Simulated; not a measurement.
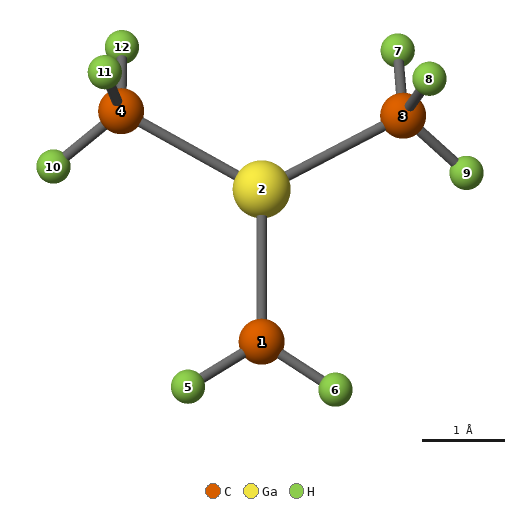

The input geometry (ball-and-stick view, seen at a tilt; atoms are numbered from 1 in the order of the input). Sticks mark near contacts. Bond lengths as drawn: C–Ga 1.96 to 1.97 Å and C–H 1.09 Å.

Geometry relaxation, with input and output: C$_{3}$H$_{8}$Ga

- system: C$_{3}$H$_{8}$Ga, multiplicity 2
- method: UKS PBE0-D4/def2-TZVP

Figures and captions count atoms from 1; the log counts them from 0 in places.

The input:
```yaml
crystal:
  periodic: [false, false, false]
  atoms:
    - {symbol: C, position_ang: [-0.635826, 1.584545, 0.956101]}
    - {symbol: Ga, position_ang: [0.688697, 0.565779, -0.060623]}
    - {symbol: C, position_ang: [2.084984, -0.414689, 0.931547]}
    - {symbol: C, position_ang: [0.702384, 0.741514, -2.026441]}
    - {symbol: H, position_ang: [-1.386188, 2.224881, 0.495911]}
    - {symbol: H, position_ang: [-0.678498, 1.599774, 2.043656]}
    - {symbol: H, position_ang: [2.441008, -1.285123, 0.376962]}
    - {symbol: H, position_ang: [2.945081, 0.241551, 1.097394]}
    - {symbol: H, position_ang: [1.729213, -0.743158, 1.910124]}
    - {symbol: H, position_ang: [-0.291356, 0.966985, -2.418542]}
    - {symbol: H, position_ang: [1.365278, 1.562511, -2.316937]}
    - {symbol: H, position_ang: [1.073840, -0.163789, -2.510797]}
basis:
  gaussian: {orbitals: def2-TZVP}
magnetization: {spin_polarized: true, initial_magnetization: 1}
hamiltonian: {xc: pbe0, dispersion: d4}
relax: {f_tol: 0.005, max_steps: 200}
```

Machine: 4 CPU threads and a GPU, shared host.

Launched with:
```bash
dft run in.yaml --threads 4 --pin off --events-out ev --progress --plain --max-ram 66560MiB --backend cuda --devices 0, --max-vram 37GiB
```

Log:
```
Functional definition: PBE0
  name "PBE0"
  cite "Adamo & Barone, J. Chem. Phys. 110, 6158 (1999) doi:10.1063/1.478522"
  cite "Perdew, Burke & Ernzerhof, Phys. Rev. Lett. 77, 3865 (1996) doi:10.1103/PhysRevLett.77.3865"
  parent pbe
  parameter a = 0.25
  parameter kappa = 0.804
  parameter beta = 0.06672455060314922
  exchange = (1 - a)*pbe_x(kappa = kappa, mu = beta*pi^2/3) + a*exact_x
  correlation = pbe_c(beta = beta)
1305 factors; their error is unknown
mean field evaluation 1: about -55594.8619 eV, gradient 5.6e1 eV
mean field evaluation 2: about -55590.9352 eV, gradient 6.2e1 eV
mean field evaluation 4: about -55608.1371 eV, gradient 2.7e0 eV
mean field evaluation 8: about -55608.1583 eV, gradient 1.3e-1 eV
mean field evaluation 16: about -55608.3315 eV, gradient 1.7e-4 eV
mean field -55608.33152499 eV, -2043.5684908624 hartree, gradient 5.3e-5 eV, S^2 0.754225; 0 other end points of the search recorded, 0 dependent functions left out
the calculation of the forces begins
reference -55608.33155975 eV, -2043.5684921401 hartree; 29, 28 occupied and 160, 161 virtual orbitals, 1305 factors
relax step   1: F+E_penalty+E_count = -55608.51001947 eV  Δ(F+E_penalty+E_count) = +0.000e0 eV  max|allowed force component| = 2.730e-1 eV/Å  Δτ_max = 0.0000 Å  (32 SCF iters, accepted)
these checks for a lower state are left out or cut short: starts, cluster_reference, orbital_swaps, neighbouring_geometries, increment
1305 factors; their error is unknown
mean field -55608.33475587 eV, -2043.5686095952 hartree, gradient 1.8e-5 eV, S^2 0.754230; 0 other end points of the search recorded, 0 dependent functions left out
[... from here on the field's lines of each further geometry are left out, up to the last ...]
relax step   2: F+E_penalty+E_count = -55608.51329002 eV  Δ(F+E_penalty+E_count) = -3.271e-3 eV  max|allowed force component| = 1.599e-1 eV/Å  Δτ_max = 0.0653 Å  (34 SCF iters, accepted)
relax step   3: F+E_penalty+E_count = -55608.51643235 eV  Δ(F+E_penalty+E_count) = -3.142e-3 eV  max|allowed force component| = 8.516e-2 eV/Å  Δτ_max = 0.0274 Å  (35 SCF iters, accepted)
relax step   4: F+E_penalty+E_count = -55608.51673279 eV  Δ(F+E_penalty+E_count) = -3.004e-4 eV  max|allowed force component| = 7.677e-2 eV/Å  Δτ_max = 0.0033 Å  (30 SCF iters, accepted)
relax step   5: F+E_penalty+E_count = -55608.51708379 eV  Δ(F+E_penalty+E_count) = -3.510e-4 eV  max|allowed force component| = 7.561e-2 eV/Å  Δτ_max = 0.0079 Å  (35 SCF iters, accepted)
relax step   6: F+E_penalty+E_count = -55608.51732183 eV  Δ(F+E_penalty+E_count) = -2.380e-4 eV  max|allowed force component| = 5.163e-3 eV/Å  Δτ_max = 0.0093 Å  (35 SCF iters, accepted)
relax step   7: F+E_penalty+E_count = -55608.51734147 eV  Δ(F+E_penalty+E_count) = -1.963e-5 eV  max|allowed force component| = 7.450e-3 eV/Å  Δτ_max = 0.0035 Å  (28 SCF iters, accepted)
relax step   8: F+E_penalty+E_count = -55608.51737024 eV  Δ(F+E_penalty+E_count) = -2.877e-5 eV  max|allowed force component| = 1.567e-2 eV/Å  Δτ_max = 0.0079 Å  (35 SCF iters, accepted)
relax step   9: F+E_penalty+E_count = -55608.51741422 eV  Δ(F+E_penalty+E_count) = -4.398e-5 eV  max|allowed force component| = 3.200e-2 eV/Å  Δτ_max = 0.0171 Å  (34 SCF iters, accepted)
relax step  10: F+E_penalty+E_count = -55608.51730880 eV  Δ(F+E_penalty+E_count) = +1.054e-4 eV  max|allowed force component| = 5.241e-2 eV/Å  Δτ_max = 0.0434 Å  (34 SCF iters, rejected (line search))
relax step  11: F+E_penalty+E_count = -55608.51749426 eV  Δ(F+E_penalty+E_count) = -8.005e-5 eV  max|allowed force component| = 2.571e-2 eV/Å  Δτ_max = 0.0215 Å  (34 SCF iters, accepted)
relax step  12: F+E_penalty+E_count = -55608.51732147 eV  Δ(F+E_penalty+E_count) = +1.728e-4 eV  max|allowed force component| = 5.534e-2 eV/Å  Δτ_max = 0.0477 Å  (33 SCF iters, rejected (line search))
relax step  13: F+E_penalty+E_count = -55608.51760265 eV  Δ(F+E_penalty+E_count) = -1.084e-4 eV  max|allowed force component| = 1.972e-2 eV/Å  Δτ_max = 0.0238 Å  (35 SCF iters, accepted)
relax step  14: F+E_penalty+E_count = -55608.51765595 eV  Δ(F+E_penalty+E_count) = -5.330e-5 eV  max|allowed force component| = 2.489e-2 eV/Å  Δτ_max = 0.0200 Å  (35 SCF iters, accepted)
relax step  15: F+E_penalty+E_count = -55608.51769009 eV  Δ(F+E_penalty+E_count) = -3.414e-5 eV  max|allowed force component| = 2.638e-2 eV/Å  Δτ_max = 0.0103 Å  (34 SCF iters, accepted)
relax step  16: F+E_penalty+E_count = -55608.51769253 eV  Δ(F+E_penalty+E_count) = -2.441e-6 eV  max|allowed force component| = 4.988e-2 eV/Å  Δτ_max = 0.0496 Å  (35 SCF iters, accepted)
relax step  17: F+E_penalty+E_count = -55608.51781008 eV  Δ(F+E_penalty+E_count) = -1.176e-4 eV  max|allowed force component| = 3.718e-2 eV/Å  Δτ_max = 0.0057 Å  (36 SCF iters, accepted)
relax step  18: F+E_penalty+E_count = -55608.51797321 eV  Δ(F+E_penalty+E_count) = -1.631e-4 eV  max|allowed force component| = 3.620e-3 eV/Å  Δτ_max = 0.0074 Å  (37 SCF iters, accepted)
relax step  19: F+E_penalty+E_count = -55608.51803365 eV  Δ(F+E_penalty+E_count) = -6.044e-5 eV  max|allowed force component| = 4.077e-3 eV/Å  Δτ_max = 0.0171 Å  (34 SCF iters, accepted)
relax step  20: F+E_penalty+E_count = -55608.50077997 eV  Δ(F+E_penalty+E_count) = +1.725e-2 eV  max|allowed force component| = 4.334e-1 eV/Å  Δτ_max = 0.1953 Å  (33 SCF iters, rejected (line search))
relax step  21: F+E_penalty+E_count = -55608.51805643 eV  Δ(F+E_penalty+E_count) = -2.278e-5 eV  max|allowed force component| = 2.382e-3 eV/Å  Δτ_max = 0.0062 Å  (28 SCF iters, accepted)
relax step  22: F+E_penalty+E_count = -55608.51806144 eV  Δ(F+E_penalty+E_count) = -5.011e-6 eV  max|allowed force component| = 4.584e-2 eV/Å  Δτ_max = 0.0737 Å  (33 SCF iters, accepted)
relax step  23: F+E_penalty+E_count = -55608.51820103 eV  Δ(F+E_penalty+E_count) = -1.396e-4 eV  max|allowed force component| = 9.040e-3 eV/Å  Δτ_max = 0.0209 Å  (34 SCF iters, accepted)
relax step  24: F+E_penalty+E_count = -55608.51796434 eV  Δ(F+E_penalty+E_count) = +2.367e-4 eV  max|allowed force component| = 3.773e-2 eV/Å  Δτ_max = 0.0099 Å  (36 SCF iters, rejected (line search))
the calculation of the forces begins
reference -55608.33955428 eV, -2043.5687859334 hartree; 29, 28 occupied and 160, 161 virtual orbitals, 1305 factors
relax step  25: F+E_penalty+E_count = -55608.51823847 eV  Δ(F+E_penalty+E_count) = -3.744e-5 eV  max|allowed force component| = 2.804e-3 eV/Å  Δτ_max = 0.0049 Å  (30 SCF iters, accepted)
1305 factors; their error is unknown
mean field evaluation 192: about -55608.1663 eV, gradient 1.3e-1 eV
```

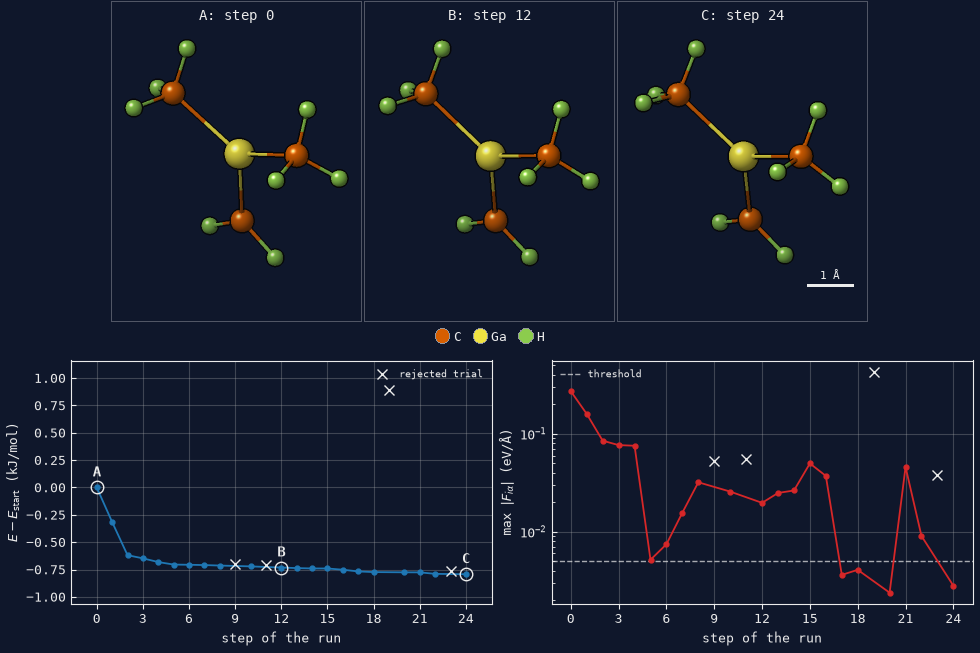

Frames of the relaxation (ball-and-stick view, seen at a tilt) above the curves, on which the letters mark them (the first geometry is step 0 here and step 1 in the log).

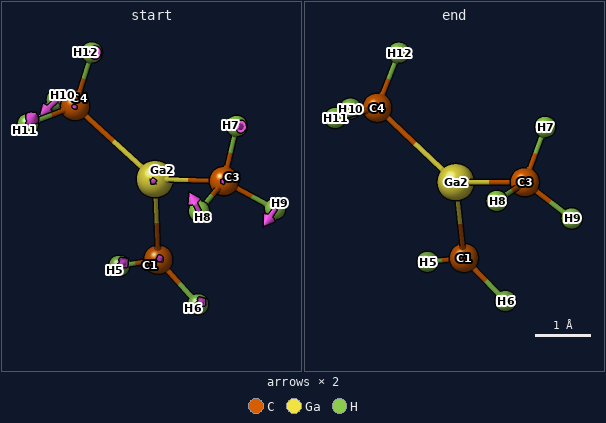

Before (left) and after (right) the relaxation, at one scale (ball-and-stick view, seen at a tilt). The pink arrows give the displacements, magnified 2 times. The largest move after the best rigid fit is that of H10, 0.25 Å. By element the largest moves are H 0.25 Å, C 0.08 Å, Ga 0.07 Å. Distances before and after: C1–Ga2 1.956 → 1.946 Å. The energy falls by 0.79 kJ/mol in 24 geometry steps. The largest force component goes from 0.27 to 0.0028 eV/Å. The line search rejected the trial steps at points 9, 11, 19, 23 (counted from 0) and went back. (Atoms are counted from 1 in the order of the input.)

```
mean field -55608.33951991 eV, -2043.5687846705 hartree, gradient 2.2e-5 eV, S^2 0.754185; 1 other end points of the search recorded, 0 dependent functions left out
the calculation of the forces begins
reference -55608.33955428 eV, -2043.5687859334 hartree; 29, 28 occupied and 160, 161 virtual orbitals, 1305 factors
Total energy: -55608.51827283 eV, -2043.5753537191 hartree
Atom 0 at    -0.692126     1.530606     0.961913 Å, force     0.001091     0.001577    -0.000484 eV/Å
Atom 1 at     0.710588     0.632402    -0.045204 Å, force     0.000372    -0.002804    -0.000337 eV/Å
Atom 2 at     2.102631    -0.374732     0.922793 Å, force     0.000432     0.001503    -0.000157 eV/Å
Atom 3 at     0.731463     0.772753    -2.012132 Å, force     0.000758     0.001254     0.000599 eV/Å
Atom 4 at    -1.486946     2.112106     0.498699 Å, force    -0.000978    -0.000378     0.000893 eV/Å
Atom 5 at    -0.764416     1.505083     2.047538 Å, force    -0.000764    -0.000459    -0.000406 eV/Å
Atom 6 at     2.293113    -1.339579     0.446354 Å, force     0.000096     0.000740     0.001284 eV/Å
Atom 7 at     3.044850     0.181983     0.900848 Å, force    -0.001106    -0.001386    -0.000465 eV/Å
Atom 8 at     1.839143    -0.546038     1.967749 Å, force     0.000487     0.000414    -0.001095 eV/Å
Atom 9 at    -0.194364     1.193101    -2.408046 Å, force     0.001042    -0.000125     0.000187 eV/Å
Atom 10 at     1.557120     1.417445    -2.329424 Å, force    -0.000775    -0.001626     0.000191 eV/Å
Atom 11 at     0.897562    -0.204349    -2.472734 Å, force    -0.000655     0.001291    -0.000210 eV/Å
Dipole moment:    -0.011882     0.012997     0.010657 e Å
```

Trajectory as extended XYZ (Å, eV, eV/Å), 9 of the 25 frames kept, from step=1 to step=25:
```
12
Properties=species:S:1:pos:R:3:forces:R:3 step=1 energy=-55608.51002
C    -0.6358    1.5845    0.9561    0.0678  -0.0788  -0.0583
Ga    0.6887    0.5658   -0.0606    0.0592   0.2730   0.0751
C     2.0850   -0.4147    0.9315   -0.0913  -0.0890  -0.0238
C     0.7024    0.7415   -2.0264   -0.0708  -0.1069   0.0208
H    -1.3862    2.2249    0.4959   -0.0070  -0.0197  -0.0062
H    -0.6785    1.5998    2.0437   -0.0053  -0.0168  -0.0034
H     2.4410   -1.2851    0.3770    0.0187  -0.0037   0.0079
H     2.9451    0.2416    1.0974   -0.0107   0.0233  -0.0167
H     1.7292   -0.7432    1.9101    0.0121   0.0015   0.0015
H    -0.2914    0.9670   -2.4185    0.0090   0.0040  -0.0067
H     1.3653    1.5625   -2.3169    0.0118   0.0059   0.0291
H     1.0738   -0.1638   -2.5108    0.0064   0.0073  -0.0193
12
Properties=species:S:1:pos:R:3:forces:R:3 step=4 energy=-55608.51673
C    -0.6286    1.5932    0.9567   -0.0754   0.0458   0.0337
Ga    0.7157    0.6110   -0.0558   -0.0135   0.0118   0.0110
C     2.0839   -0.4132    0.9283   -0.0095  -0.0035  -0.0089
C     0.7051    0.7416   -2.0236   -0.0024  -0.0101   0.0082
H    -1.4070    2.2037    0.4960    0.0731  -0.0569   0.0306
H    -0.6873    1.5915    2.0459    0.0140  -0.0063  -0.0768
H     2.4258   -1.2865    0.3688   -0.0046   0.0122  -0.0005
H     2.9558    0.2276    1.0961    0.0091  -0.0093   0.0066
H     1.7242   -0.7390    1.9063    0.0023   0.0063  -0.0043
H    -0.2896    0.9686   -2.4121    0.0068   0.0028   0.0038
H     1.3713    1.5545   -2.3304   -0.0005  -0.0008  -0.0141
H     1.0693   -0.1723   -2.4979    0.0006   0.0080   0.0107
12
Properties=species:S:1:pos:R:3:forces:R:3 step=7 energy=-55608.51734
C    -0.6344    1.5910    0.9585    0.0055  -0.0048  -0.0024
Ga    0.7186    0.6227   -0.0528   -0.0012  -0.0005   0.0004
C     2.0850   -0.4079    0.9264    0.0021   0.0012   0.0012
C     0.7088    0.7451   -2.0208    0.0009   0.0023  -0.0011
H    -1.4144    2.1932    0.4973   -0.0068   0.0052  -0.0047
H    -0.6917    1.5865    2.0451    0.0002  -0.0005   0.0075
H     2.4109   -1.2855    0.3643    0.0006   0.0001  -0.0017
H     2.9680    0.2187    1.0895   -0.0024  -0.0025  -0.0013
H     1.7271   -0.7296    1.9062    0.0007   0.0018   0.0009
H    -0.2843    0.9776   -2.4097    0.0002   0.0022   0.0001
H     1.3828    1.5467   -2.3405   -0.0014  -0.0035   0.0008
H     1.0623   -0.1778   -2.4852    0.0017  -0.0009   0.0003
12
Properties=species:S:1:pos:R:3:forces:R:3 step=10 energy=-55608.51731 accepted=F
C    -0.6527    1.5812    0.9632    0.0324  -0.0524  -0.0289
Ga    0.7133    0.6283   -0.0483   -0.0079   0.0145   0.0092
C     2.0892   -0.3991    0.9225    0.0139   0.0019   0.0190
C     0.7166    0.7508   -2.0170   -0.0009   0.0182  -0.0227
H    -1.4421    2.1693    0.5008   -0.0136   0.0215  -0.0065
H    -0.7159    1.5658    2.0490    0.0002   0.0095   0.0187
H     2.3745   -1.3012    0.3753   -0.0088   0.0186   0.0254
H     2.9931    0.2109    1.0308   -0.0254  -0.0166  -0.0056
H     1.7608   -0.6805    1.9259    0.0126   0.0015  -0.0398
H    -0.2598    1.0395   -2.4137    0.0415  -0.0211   0.0120
H     1.4402    1.5099   -2.3356   -0.0238  -0.0274   0.0123
H     1.0216   -0.1941   -2.4746   -0.0202   0.0317   0.0068
12
Properties=species:S:1:pos:R:3:forces:R:3 step=13 energy=-55608.51760
C    -0.6537    1.5748    0.9612    0.0088  -0.0059  -0.0065
Ga    0.7137    0.6254   -0.0496   -0.0062   0.0009   0.0033
C     2.0894   -0.3988    0.9239    0.0113   0.0019   0.0103
C     0.7158    0.7517   -2.0176    0.0022   0.0113  -0.0141
H    -1.4385    2.1707    0.4992    0.0005  -0.0008   0.0024
H    -0.7142    1.5647    2.0479   -0.0018   0.0009  -0.0015
H     2.3753   -1.3032    0.3815   -0.0044   0.0106   0.0115
H     2.9927    0.2118    1.0302   -0.0140  -0.0113  -0.0032
H     1.7609   -0.6771    1.9275    0.0056   0.0019  -0.0193
H    -0.2601    1.0425   -2.4123    0.0197  -0.0094   0.0068
H     1.4399    1.5101   -2.3346   -0.0128  -0.0162   0.0054
H     1.0174   -0.1918   -2.4789   -0.0088   0.0159   0.0048
12
Properties=species:S:1:pos:R:3:forces:R:3 step=16 energy=-55608.51769
C    -0.6682    1.5546    0.9601   -0.0154  -0.0063   0.0083
Ga    0.7145    0.6285   -0.0486    0.0016  -0.0066  -0.0033
C     2.0959   -0.3874    0.9247    0.0402  -0.0136   0.0216
C     0.7222    0.7623   -2.0157    0.0107   0.0122  -0.0499
H    -1.4604    2.1404    0.4983   -0.0006   0.0075  -0.0066
H    -0.7388    1.5329    2.0459    0.0067   0.0019   0.0036
H     2.3368   -1.3247    0.4155   -0.0065   0.0373   0.0155
H     3.0205    0.2000    0.9699   -0.0430  -0.0335  -0.0014
H     1.7947   -0.6125    1.9505    0.0139   0.0109  -0.0352
H    -0.2334    1.1177   -2.4084    0.0400  -0.0103   0.0142
H     1.4981    1.4690   -2.3336   -0.0424  -0.0416   0.0122
H     0.9567   -0.1999   -2.4801   -0.0051   0.0420   0.0208
12
Properties=species:S:1:pos:R:3:forces:R:3 step=19 energy=-55608.51803
C    -0.6764    1.5478    0.9613    0.0020  -0.0018  -0.0018
Ga    0.7119    0.6287   -0.0474   -0.0041   0.0002   0.0019
C     2.0973   -0.3843    0.9237    0.0032  -0.0002   0.0003
C     0.7247    0.7644   -2.0145    0.0021   0.0009  -0.0029
H    -1.4673    2.1352    0.4989   -0.0005   0.0002   0.0007
H    -0.7444    1.5279    2.0473   -0.0008   0.0005   0.0004
H     2.3266   -1.3266    0.4205   -0.0017   0.0002   0.0011
H     3.0252    0.1959    0.9521   -0.0004  -0.0001   0.0000
H     1.8068   -0.5975    1.9538    0.0005   0.0005  -0.0021
H    -0.2224    1.1357   -2.4096    0.0025  -0.0008   0.0011
H     1.5130    1.4548   -2.3314   -0.0008  -0.0005   0.0004
H     0.9438   -0.2012   -2.4765   -0.0021   0.0009   0.0010
12
Properties=species:S:1:pos:R:3:forces:R:3 step=22 energy=-55608.51806
C    -0.6977    1.5269    0.9631    0.0025  -0.0014  -0.0014
Ga    0.7084    0.6335   -0.0439    0.0088   0.0041  -0.0024
C     2.1040   -0.3720    0.9212    0.0260  -0.0083   0.0118
C     0.7344    0.7744   -2.0110    0.0078   0.0051  -0.0262
H    -1.4938    2.1070    0.5003   -0.0002  -0.0007  -0.0012
H    -0.7706    1.5001    2.0486    0.0004  -0.0014  -0.0002
H     2.2827   -1.3430    0.4497   -0.0004   0.0378   0.0246
H     3.0508    0.1794    0.8851   -0.0458  -0.0317   0.0015
H     1.8481   -0.5329    1.9707    0.0149   0.0016  -0.0346
H    -0.1862    1.2069   -2.4085    0.0315  -0.0143   0.0060
H     1.5708    1.4079   -2.3278   -0.0400  -0.0334   0.0121
H     0.8876   -0.2074   -2.4693   -0.0054   0.0426   0.0100
12
Properties=species:S:1:pos:R:3:forces:R:3 step=25 energy=-55608.51824
C    -0.6921    1.5306    0.9619    0.0011   0.0016  -0.0005
Ga    0.7106    0.6324   -0.0452    0.0004  -0.0028  -0.0003
C     2.1026   -0.3747    0.9228    0.0004   0.0015  -0.0002
C     0.7315    0.7728   -2.0121    0.0008   0.0013   0.0006
H    -1.4869    2.1121    0.4987   -0.0010  -0.0004   0.0009
H    -0.7644    1.5051    2.0475   -0.0008  -0.0005  -0.0004
H     2.2931   -1.3396    0.4464    0.0001   0.0007   0.0013
H     3.0448    0.1820    0.9008   -0.0011  -0.0014  -0.0005
H     1.8391   -0.5460    1.9677    0.0005   0.0004  -0.0011
H    -0.1944    1.1931   -2.4080    0.0010  -0.0001   0.0002
H     1.5571    1.4174   -2.3294   -0.0008  -0.0016   0.0002
H     0.8976   -0.2043   -2.4727   -0.0007   0.0013  -0.0002
```

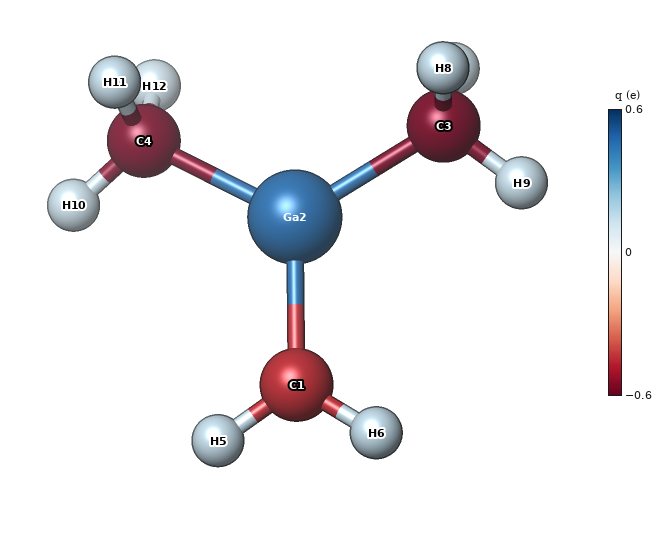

Mulliken charges, as the colour of each atom (ball-and-stick view, seen at a tilt; atoms are numbered from 1 in the order of the input). By element: C −0.57 to −0.44, Ga +0.46 and H +0.14 e.

Summary:

| quantity | value |
| --- | --- |
| outcome | converged |
| total energy | −55608.5183 eV |
| mean-field energy | −55608.3396 eV |
| dispersion energy | −0.1787 eV |
| ⟨S²⟩ | 0.754 |
| SCF solution under orbital rotations | stable |
| largest force (length of the vector) at the end | 0.003 eV/Å |
| dipole moment | 0.10 D |
| wall time | 35 s (CPU time 56 s) |
| peak memory | 0.88 GiB |

Hardware used: one NVIDIA H100 GPU, with 4 threads of AMD EPYC 7R13. The machine and GPU were shared, and the program was a development build.
